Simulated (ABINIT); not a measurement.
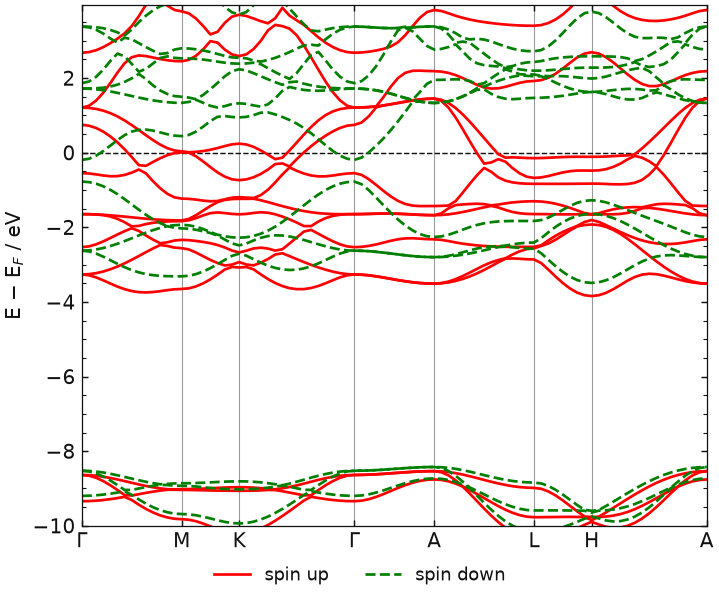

Band structure. Energies are counted from the Fermi level. The path runs straight from each named point to the next.

> What lattice type does the k path imply?

A hexagonal (primitive) lattice: the path Γ–M–K–Γ–A–L–H–A runs through the special points of its Brillouin zone.

System: CsCrN, space group P-6m2, 3 atoms in the cell, cell taken from the last step of an earlier PBE relaxation by this program, which needn't have reached its minimum.

```cif
data_structure
_symmetry_space_group_name_H-M 'P 1'
_symmetry_Int_Tables_number 1
_cell_length_a 3.9683
_cell_length_b 3.9683
_cell_length_c 4.2924
_cell_angle_alpha 90.000
_cell_angle_beta 90.000
_cell_angle_gamma 120.000
_cell_volume 58.54
loop_
_atom_site_label
_atom_site_type_symbol
_atom_site_fract_x
_atom_site_fract_y
_atom_site_fract_z
_atom_site_occupancy
Cs1 Cs 0.00000 0.00000 0.00000 1
Cr1 Cr 0.66667 0.33333 0.50000 1
N1 N 0.33333 0.66667 0.50000 1
```

Level of theory: PBE, JTH PAW PBE v2.0, collinear spin, ferromagnetic start, no spin-orbit coupling, 5×5×4 k mesh, 680 eV cutoff, Fermi-Dirac smearing of 0.05 eV; code ABINIT 10.8.3 (patched build).

> Is there a gap at the Fermi level?

A metal: bands cross the Fermi level along this path.

> Which levels at H lie nearest to the Fermi level?

At H the nearest levels lie 0.11 eV below and 1.63 eV above the Fermi level.

The run ends ferromagnetic, with 3.98 μB a cell. The k mesh is coarse (spacing up to 0.37 Å⁻¹), so the values aren't converged. The magnetic state is the one that this start led to; another may lie lower. The cell was built by a generator and needn't be a form met in nature. Bands are joined in order of energy, so crossings between the computed points show as kinks or gaps.

Run time: the PBE band structure behind this (3 atoms in its input) took 6.4 min (wall time) on one thread of Arm Neoverse V1. The command was `abinit run.abi > log 2>&1`. The host was shared with other jobs.
